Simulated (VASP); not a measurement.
## Lattice vibrations of HfB2

How does the lattice of HfB2 vibrate? The start is a cell from a database of measured crystal structures.

Calculated with VASP 6.6.1; LDA; plane waves and PAW (Hf, B).

### Step 1. Set-up

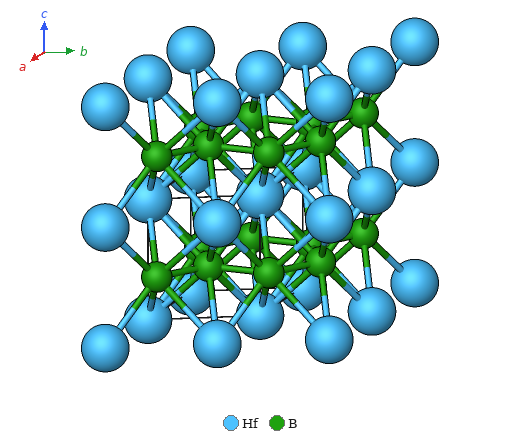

The cell as given, slightly off an axis (hafnium blue, boron green). 2×2×2 cells are drawn. Some periodic images of atoms are drawn too.

Structure file:

```cif
data_structure
_symmetry_space_group_name_H-M 'P 1'
_symmetry_Int_Tables_number 1
_cell_length_a 3.1400
_cell_length_b 3.1400
_cell_length_c 3.4800
_cell_angle_alpha 90.000
_cell_angle_beta 90.000
_cell_angle_gamma 120.000
_cell_volume 29.71
loop_
_atom_site_label
_atom_site_type_symbol
_atom_site_fract_x
_atom_site_fract_y
_atom_site_fract_z
_atom_site_occupancy
Hf1 Hf 0.00000 0.00000 0.00000 1
B2 B 0.66667 0.33333 0.50000 1
B3 B 0.33333 0.66667 0.50000 1
```

### Step 2. Relax the host

The later steps need the crystal at this functional's own lattice; a raised cutoff keeps the stress reliable while the cell changes.

The input, INCAR:

```
SYSTEM = HfB2
PREC = Accurate
ENCUT = 420
EDIFF = 1E-06
NELM = 120
ISMEAR = 0
SIGMA = 0.05
LREAL = .FALSE.
ALGO = Normal
GGA = CA
NBANDS = 11
LASPH = .TRUE.
LORBIT = 11
LWAVE = .FALSE.
LCHARG = .FALSE.
KPAR = 4
IBRION = 2
NSW = 40
ISIF = 3
EDIFFG = -0.02
POTIM = 0.4
```

The input, POSCAR:

```
HfB2
1.0
    3.1400000000      0.0000000000      0.0000000000
   -1.5700000000      2.7193197679      0.0000000000
    0.0000000000      0.0000000000      3.4800000000
Hf B
1 2
Direct
    0.0000000000      0.0000000000      0.0000000000
    0.6666666667      0.3333333333      0.5000000000
    0.3333333333      0.6666666667      0.5000000000
```

The input, KPOINTS:

```
Automatic mesh
0
Gamma
7 7 6
0 0 0
```

The projector-augmented-wave data sets are Hf and B (LDA family, release 64).

Run with:

```console
$ mpirun -np 4 vasp_std
```

The program printed:

```text
[banner, memory and clock lines left out]
running    4 mpi-ranks, on    1 nodes
 distrk:  each k-point on    1 cores,    4 groups
 distr:  one band on    1 cores,    1 groups

 POSCAR found type information on POSCAR HfB
 POSCAR found :  2 types and       3 ions
 LDA part: xc-table for (Slater(with rela. corr.)+CA(PZ))
 , standard interpolation
 POSCAR, INCAR and KPOINTS ok, starting setup
 FFT: planning ... GRIDC
 FFT: planning ... GRID_SOFT
 FFT: planning ... GRID
 WAVECAR not read
 entering main loop
       N       E                     dE             d eps       ncg     rms          rms(c)
DAV:   1    -0.155322372117E+01   -0.15532E+01   -0.39073E+03   704   0.660E+02
DAV:   2    -0.306653960690E+02   -0.29112E+02   -0.28160E+02   965   0.117E+02
DAV:   3    -0.314921339084E+02   -0.82674E+00   -0.82149E+00   973   0.178E+01
DAV:   4    -0.314961215235E+02   -0.39876E-02   -0.39853E-02   981   0.121E+00
DAV:   5    -0.314961289042E+02   -0.73808E-05   -0.73811E-05   948   0.466E-02    0.204E+01
DAV:   6    -0.292191934919E+02    0.22769E+01   -0.49612E+00   890   0.113E+01    0.103E+01
DAV:   7    -0.290287215188E+02    0.19047E+00   -0.85815E-01   948   0.508E+00    0.262E+00
DAV:   8    -0.290004466239E+02    0.28275E-01   -0.90898E-02   868   0.163E+00    0.614E-01
DAV:   9    -0.289975556574E+02    0.28910E-02   -0.12854E-02   858   0.597E-01    0.212E-01
DAV:  10    -0.289974125016E+02    0.14316E-03   -0.15227E-03   834   0.212E-01    0.552E-02
DAV:  11    -0.289973660128E+02    0.46489E-04   -0.95541E-05   883   0.600E-02    0.201E-02
DAV:  12    -0.289973642338E+02    0.17790E-05   -0.14287E-05   940   0.210E-02    0.722E-03
DAV:  13    -0.289973641726E+02    0.61172E-07   -0.48950E-07   434   0.445E-03
   1 F= -.28997364E+02 E0= -.28997076E+02  d E =-.289974E+02
 curvature:   0.00 expect dE= 0.000E+00 dE for cont linesearch  0.000E+00
 trial: gam= 0.00000 g(F)=  0.202E-48 g(S)=  0.120E+00 ort = 0.000E+00 (trialstep = 0.100E+01)
 search vector abs. value=  0.120E+00
 bond charge predicted
       N       E                     dE             d eps       ncg     rms          rms(c)
DAV:   1    -0.290129600135E+02   -0.15596E-01   -0.10898E+00   704   0.102E+01    0.312E+00
DAV:   2    -0.290035069115E+02    0.94531E-02   -0.15229E-02   970   0.750E-01    0.184E+00
DAV:   4    -0.289999634314E+02    0.13620E-03   -0.31529E-04   902   0.982E-02    0.201E-02
DAV:   5    -0.289999649983E+02   -0.15669E-05   -0.80231E-06   848   0.219E-02    0.768E-03
DAV:   6    -0.289999650041E+02   -0.58840E-08   -0.77257E-07   538   0.442E-03
   2 F= -.28999965E+02 E0= -.28999677E+02  d E =-.260083E-02
[...]
3 F= -.29029119E+02 E0= -.29028832E+02  d E =-.317552E-01
[...]
4 F= -.29029114E+02 E0= -.29028826E+02  d E =-.317494E-01
 curvature:  -0.24 expect dE=-0.609E-04 dE for cont linesearch -0.630E-05
 ZBRENT: accuracy reached
 trial: gam= 0.01688 g(F)=  0.671E-49 g(S)=  0.254E-03 ort =-0.178E-02 (trialstep = 0.905E+00)
 search vector abs. value=  0.228E-03
 bond charge predicted
       N       E                     dE             d eps       ncg     rms          rms(c)
DAV:   1    -0.290292553247E+02   -0.14093E-03   -0.28309E-03   766   0.375E-01    0.393E-02
DAV:   2    -0.290292341665E+02    0.21158E-04   -0.85768E-05   950   0.569E-02    0.226E-02
DAV:   3    -0.290292317038E+02    0.24627E-05   -0.68275E-06   951   0.154E-02    0.110E-02
DAV:   4    -0.290292312573E+02    0.44649E-06   -0.67486E-07   433   0.512E-03
   5 F= -.29029231E+02 E0= -.29028943E+02  d E =-.117732E-03
 trial-energy change:   -0.000118  1 .order   -0.000119   -0.000203   -0.000035
 step:   1.0977(harm=  1.0977)  dis= 0.00000  next Energy=   -29.029236 (dE=-0.123E-03)
 reached required accuracy - stopping structural energy minimisation
```

The job ended after 19 s (4 MPI ranks of AMD EPYC 7571, shared host; peak memory 0.43 GiB; 61 s of CPU time).

The logs omit lines about the potential files and the build; timing stands in the text.

OUTCAR, selected parts (step 2):

```text
ion  position               nearest neighbor table
   1  0.000  0.000  0.000-   2 2.51   3 2.51   2 2.51   3 2.51   2 2.51   2 2.51   3 2.51   3 2.51
                             2 2.51   2 2.51   3 2.51   3 2.51
   2  0.667  0.333  0.500-   3 1.81   3 1.81   3 1.81   1 2.51   1 2.51   1 2.51   1 2.51   1 2.51
                             1 2.51
   3  0.333  0.667  0.500-   2 1.81   2 1.81   2 1.81   1 2.51   1 2.51   1 2.51   1 2.51   1 2.51
                             1 2.51

  LATTYP: Found a hexagonal cell.
 ALAT       =     3.1400000000
 C/A-ratio  =     1.1082802548

 Subroutine GETGRP returns: Found 24 space group operations
 (whereof 24 operations were pure point group operations)

The static configuration has the point symmetry D_6h.

 Found     32 irreducible k-points:

   k-points           NKPTS =     32   k-points in BZ     NKDIM =     32   number of bands    NBANDS=     11

   dimension x,y,z NGX =    24 NGY =   24 NGZ =   24
   dimension x,y,z NGXF=    48 NGYF=   48 NGZF=   48

   ENCUT  =  420.0 eV  30.87 Ry    5.56 a.u.   5.25  5.25  5.82*2*pi/ulx,y,z

   NELECT =      10.0000    total number of electrons

 k-points in reciprocal lattice and weights: Automatic mesh
   0.00000000  0.00000000  0.00000000       0.003
   0.14285714  0.00000000  0.00000000       0.020
   0.28571429  0.00000000  0.00000000       0.020
   0.42857143  0.00000000  0.00000000       0.020
   0.14285714  0.14285714  0.00000000       0.020
   0.28571429  0.14285714  0.00000000       0.041
   0.42857143  0.14285714  0.00000000       0.020
   0.28571429  0.28571429  0.00000000       0.020
   0.00000000  0.00000000  0.16666667       0.007
[...]
0.42857143  0.14285714  0.50000000       0.020
   0.28571429  0.28571429  0.50000000       0.020

 average (electrostatic) potential at core
       1 -32.4946       2 -29.4834       3 -29.4834

 E-fermi :   8.0914

 k-point     1 :       0.0000    0.0000    0.0000
  band No.  band energies     occupation
      1      -5.4778      2.00000
      2       5.2068      2.00000
      3       5.3161      2.00000
      4       5.3161      2.00000
      5       5.5985      2.00000
      6      12.4397      0.00000
      7      12.4397      0.00000
      8      13.1195      0.00000
      9      13.1195      0.00000
     10      13.4488      0.00000
    ...

 k-point     2 :       0.1429    0.0000    0.0000
  band No.  band energies     occupation
      1      -5.0505      2.00000
      2       4.2346      2.00000
      3       5.2056      2.00000
      4       5.2975      2.00000
      5       5.6158      2.00000
      6      11.1285      0.00000
      7      12.1204      0.00000
      8      12.1408      0.00000
      9      12.8279      0.00000
     10      14.4483      0.00000
    ...

 k-point     3 :       0.2857    0.0000    0.0000
  band No.  band energies     occupation
      1      -3.8745      2.00000
      2       2.1582      2.00000
      3       4.5307      2.00000
      4       5.1131      2.00000
      5       5.9263      2.00000
      6      10.6946      0.00000
      7      11.5551      0.00000
      8      11.7927      0.00000
      9      12.5985      0.00000
     10      14.7537      0.00000
    ...

  Total        0.0385683      0.0385683      0.0081566     -0.0000000      0.0000000      0.0000000
  in kB        2.1562209      2.1562209      0.4560096     -0.0000000      0.0000000      0.0000000
  external PRESSURE =       1.5894838 kB  Pullay stress =       0.0000000 kB

  energy-cutoff  :      420.00
  volume of cell :       28.66
      direct lattice vectors                 reciprocal lattice vectors
     3.104552638  0.000000000  0.000000000     0.322107600  0.185968910  0.000000000
    -1.552276319  2.688621452 -0.000000000    -0.000000000  0.371937819 -0.000000000
    -0.000000000  0.000000000  3.433354468    -0.000000000  0.000000000  0.291260343

 POSITION                                       TOTAL-FORCE (eV/Angst)
 -----------------------------------------------------------------------------------
     -0.00000      0.00000      0.00000        -0.000000     -0.000000      0.000000
      1.55228      0.89621      1.71668        -0.000000     -0.000000     -0.000000
     -0.00000      1.79241      1.71668         0.000000      0.000000      0.000000
 -----------------------------------------------------------------------------------
    total drift:                                0.000000     -0.000000      0.000000

  FREE ENERGIE OF THE ION-ELECTRON SYSTEM (eV)
  ---------------------------------------------------
  free  energy   TOTEN  =       -29.0292312573 eV

  energy  without entropy=      -29.0286555030  energy(sigma->0) =      -29.02894338

 reached required accuracy - stopping structural energy minimisation

 total charge
# of ion       s       p       d       tot
------------------------------------------
    1        0.485   0.758   2.634   3.878
    2        0.669   1.316   0.000   1.986
    3        0.669   1.316   0.000   1.986
--------------------------------------------------
tot          1.824   3.391   2.634   7.849

[... 3 further parts left out ...]
```

The k-mesh is coarse for a metal. The data set Hf keeps the semicore shell frozen, which is cheaper and a little less accurate. The run keeps the 24 symmetry operations of its start, so it cannot find a distortion of lower symmetry.

The steps of the relaxation:

```tsv
step	energy less that of the first step (eV)	largest force (eV/Å)	pressure (GPa)	volume (Å³)
1	0.0000	0.0000	-9.52	29.71
2	-0.0026	0.0000	10.22	27.74
3	-0.0318	0.0000	-0.05	28.68
4	-0.0317	0.0000	0.15	28.66
5	-0.0319	0.0000	0.16	28.66
```

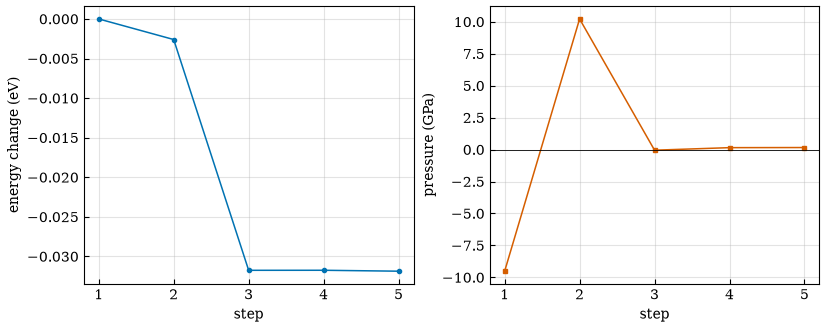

Energy and pressure along the relaxation.

```tsv
conventional cell, symmetrised	before	after	change
a (Å)	3.140	3.105	-1.1 %
b (Å)	3.140	3.105	-1.1 %
c (Å)	3.480	3.433	-1.3 %
volume (Å³/atom)	9.90	9.55	-3.6 %
```

The relaxed structure:

```cif
data_structure
_symmetry_space_group_name_H-M 'P 1'
_symmetry_Int_Tables_number 1
_cell_length_a 3.1046
_cell_length_b 3.1046
_cell_length_c 3.4334
_cell_angle_alpha 90.000
_cell_angle_beta 90.000
_cell_angle_gamma 120.000
_cell_volume 28.66
loop_
_atom_site_label
_atom_site_type_symbol
_atom_site_fract_x
_atom_site_fract_y
_atom_site_fract_z
_atom_site_occupancy
Hf1 Hf 0.00000 0.00000 0.00000 1
B2 B 0.66667 0.33333 0.50000 1
B3 B 0.33333 0.66667 0.50000 1
```

Numbers from this step:

* electronic steps: 30
* electrons: 10
* free energy (TOTEN): -29.03 eV
* energy at zero smearing: -29.03 eV
* Fermi energy: 8.091 eV
* pressure: 0.1589 GPa
* metallic: yes

The run ended after 5 ionic steps, 0.032 eV below its first step, once forces and stress met EDIFFG = -0.02.

### Step 3. Tight relaxation

Force constants are second derivatives, so residual forces and stress must first be far smaller than in an ordinary relaxation. Mesh or cutoff differ from the step before, as the input shows, which can move the cell too.

The input, INCAR:

```
SYSTEM = HfB2
PREC = Accurate
ENCUT = 390
EDIFF = 1E-08
NELM = 120
ISMEAR = 1
SIGMA = 0.2
LREAL = .FALSE.
ALGO = Fast
GGA = CA
NBANDS = 11
LASPH = .TRUE.
LORBIT = 11
LWAVE = .FALSE.
LCHARG = .FALSE.
KPAR = 4
IBRION = 1
NSW = 30
ISIF = 3
EDIFFG = -0.002
POTIM = 0.4
```

The input, POSCAR:

```
HfB2
1.0
    3.1045526378      0.0000000000      0.0000000000
   -1.5522763189      2.6886214517      0.0000000000
    0.0000000000      0.0000000000      3.4333544678
Hf B
1 2
Direct
    0.0000000000      0.0000000000      0.0000000000
    0.6666666667      0.3333333333      0.5000000000
    0.3333333333      0.6666666667      0.5000000000
```

The input, KPOINTS:

```
Automatic mesh
0
Gamma
12 12 10
0 0 0
```

Run with:

```console
$ mpirun -np 4 vasp_std
```

The program printed:

```text
[... set-up lines as in an earlier step ...]
 entering main loop
       N       E                     dE             d eps       ncg     rms          rms(c)
DAV:   1    -0.210948142811E+01   -0.21095E+01   -0.37898E+03  2532   0.619E+02
DAV:   2    -0.309226145164E+02   -0.28813E+02   -0.27773E+02  3713   0.116E+02
DAV:   3    -0.315996669500E+02   -0.67705E+00   -0.67002E+00  3554   0.161E+01
DAV:   4    -0.316019007090E+02   -0.22338E-02   -0.22330E-02  3360   0.932E-01
DAV:   5    -0.316019090460E+02   -0.83370E-05   -0.83367E-05  3352   0.455E-02    0.220E+01
RMM:   6    -0.292555606279E+02    0.23463E+01   -0.28380E+00  2509   0.838E+00    0.113E+01
RMM:   7    -0.290768197057E+02    0.17874E+00   -0.13514E+00  2509   0.552E+00    0.236E+00
RMM:   8    -0.290429618026E+02    0.33858E-01   -0.15481E-01  2508   0.233E+00    0.111E+00
RMM:   9    -0.290367071888E+02    0.62546E-02   -0.16205E-02  2509   0.782E-01    0.216E-01
RMM:  10    -0.290370814021E+02   -0.37421E-03   -0.32074E-03  2511   0.291E-01    0.115E-01
RMM:  11    -0.290370590435E+02    0.22359E-04   -0.43568E-04  2548   0.114E-01    0.822E-02
RMM:  12    -0.290370390891E+02    0.19954E-04   -0.17307E-04  2509   0.685E-02    0.284E-02
RMM:  13    -0.290370362258E+02    0.28633E-05   -0.23857E-05  2518   0.291E-02    0.957E-03
RMM:  14    -0.290370366854E+02   -0.45961E-06   -0.56655E-06  2526   0.106E-02    0.242E-02
RMM:  15    -0.290370364217E+02    0.26367E-06   -0.13366E-06  2510   0.601E-03    0.102E-02
RMM:  16    -0.290370364588E+02   -0.37092E-07   -0.45247E-07  2500   0.286E-03    0.955E-03
RMM:  17    -0.290370364635E+02   -0.47401E-08   -0.54198E-08  2155   0.109E-03
   1 F= -.29037036E+02 E0= -.29036789E+02  d E =-.290370E+02
 BRION: g(F)=  0.660E-50 g(S)=  0.632E-04
 bond charge predicted
       N       E                     dE             d eps       ncg     rms          rms(c)
DAV:   1    -0.290370801207E+02   -0.43662E-04   -0.94856E-04  3225   0.218E-01    0.353E-02
RMM:   2    -0.290370711674E+02    0.89533E-05   -0.20448E-05  2509   0.300E-02    0.209E-02
RMM:   3    -0.290370704378E+02    0.72962E-06   -0.41452E-06  2510   0.121E-02    0.949E-03
RMM:   4    -0.290370702951E+02    0.14269E-06   -0.37490E-07  2508   0.427E-03    0.115E-03
RMM:   5    -0.290370702962E+02   -0.11173E-08   -0.57646E-08  2272   0.133E-03
   2 F= -.29037070E+02 E0= -.29036823E+02  d E =-.338327E-04
[...]
3 F= -.29037071E+02 E0= -.29036823E+02  d E =-.462979E-06
 BRION: g(F)=  0.469E-48 g(S)=  0.301E-05 retain N=  2 mean eig= 0.74
 eig:   0.791  0.688
 bond charge predicted
       N       E                     dE             d eps       ncg     rms          rms(c)
DAV:   1    -0.290370716241E+02   -0.86373E-06   -0.67159E-06  2880   0.244E-02    0.787E-03
RMM:   2    -0.290370715713E+02    0.52810E-07   -0.68880E-08  2494   0.176E-03    0.469E-03
RMM:   3    -0.290370715426E+02    0.28711E-07   -0.28533E-08  2210   0.994E-04    0.587E-04
RMM:   4    -0.290370715387E+02    0.38428E-08   -0.25452E-09  1623   0.362E-04
   4 F= -.29037072E+02 E0= -.29036824E+02  d E =-.779542E-06
 BRION: g(F)=  0.110E-49 g(S)=  0.196E-10 retain N=  1 mean eig= 0.51
 eig:   0.509
 reached required accuracy - stopping structural energy minimisation
```

Run time: 35 s. Hardware: 4 MPI ranks; peak memory 0.49 GiB.

OUTCAR, selected parts (step 3):

```text
  LATTYP: Found a hexagonal cell.
 ALAT       =     3.1045526378
 C/A-ratio  =     1.1059095684

The static configuration has the point symmetry D_6h.

 Found    114 irreducible k-points:

   k-points           NKPTS =    114   k-points in BZ     NKDIM =    114   number of bands    NBANDS=     11

   dimension x,y,z NGX =    20 NGY =   20 NGZ =   24
   dimension x,y,z NGXF=    40 NGYF=   40 NGZF=   48

   ENCUT  =  390.0 eV  28.66 Ry    5.35 a.u.   5.00  5.00  5.53*2*pi/ulx,y,z

   NELECT =      10.0000    total number of electrons

 E-fermi :   8.4144

 k-point     1 :       0.0000    0.0000    0.0000
  band No.  band energies     occupation
      1      -5.4763      2.00000
      2       5.1953      2.00000
      3       5.3252      2.00000
      4       5.3252      2.00000
      5       5.5904      2.00000
      6      12.4354      0.00000
      7      12.4354      0.00000
      8      13.1018      0.00000
      9      13.4571      0.00000
     10      13.4571      0.00000
    ...

 k-point     2 :       0.0833   -0.0000    0.0000
  band No.  band energies     occupation
      1      -5.3287      2.00000
      2       4.9133      2.00000
      3       5.3239      2.00000
      4       5.3509      2.00000
      5       5.4415      2.00000
      6      11.9710     -0.00000
      7      12.3256     -0.00000
      8      12.3983     -0.00000
      9      12.6412      0.00000
     10      14.0339      0.00000
    ...

  Total        0.0000276      0.0000276      0.0000001     -0.0000000      0.0000000     -0.0000000
  in kB        0.0015431      0.0015431      0.0000053     -0.0000000      0.0000000     -0.0000000
  external PRESSURE =       0.0010305 kB  Pullay stress =       0.0000000 kB

  energy-cutoff  :      390.00
  volume of cell :       28.67
      direct lattice vectors                 reciprocal lattice vectors
     3.103569988 -0.000000000 -0.000000000     0.322209586  0.186027791 -0.000000000
    -1.551784994  2.687770452 -0.000000000     0.000000000  0.372055582  0.000000000
     0.000000000 -0.000000000  3.436448561     0.000000000  0.000000000  0.290998099

 POSITION                                       TOTAL-FORCE (eV/Angst)
 -----------------------------------------------------------------------------------
     -0.00000      0.00000     -0.00000         0.000000     -0.000000     -0.000000
      1.55178      0.89592      1.71822         0.000000     -0.000000     -0.000000
     -0.00000      1.79185      1.71822        -0.000000      0.000000      0.000000
 -----------------------------------------------------------------------------------
    total drift:                                0.000000     -0.000000     -0.000000

  FREE ENERGIE OF THE ION-ELECTRON SYSTEM (eV)
  ---------------------------------------------------
  free  energy   TOTEN  =       -29.0370715387 eV

  energy  without entropy=      -29.0363295518  energy(sigma->0) =      -29.03682421

 total charge
# of ion       s       p       d       tot
------------------------------------------
    1        0.485   0.758   2.632   3.875
    2        0.670   1.318   0.000   1.987
    3        0.670   1.318   0.000   1.987
--------------------------------------------------
tot          1.824   3.393   2.632   7.849

[... 2 parts as in an earlier step ...]

[... 7 further parts left out ...]
```

Little changed from the start: no atom moved by 0.005 Å and no cell edge by 0.1 %.

This step gave:

```yaml
free_energy_toten: -29.04 eV
energy_at_zero_smearing: -29.04 eV
fermi_energy: 8.414 eV
pressure: 1.03e-4 GPa
```

The run ended after 4 ionic steps, 0.000 eV below its first step, once forces and stress met EDIFFG = -0.002.

(Part 1 of 3 ends here.)

[Lines on the potential files, build, host, timing and source positions are cut from VASP's logs without a mark.]

[Logs are printed without paths, hosts, clocks, repeated set-up lines and the standing remarks that a program may print on its own settings, such as how far it seeks lower states.]

[Hosts, paths, dates, database ids (printed as entryN), source tags and the programs' standing remarks are cut or masked in the printed files.]

[Runs that stopped without an error message from VASP are left out.]
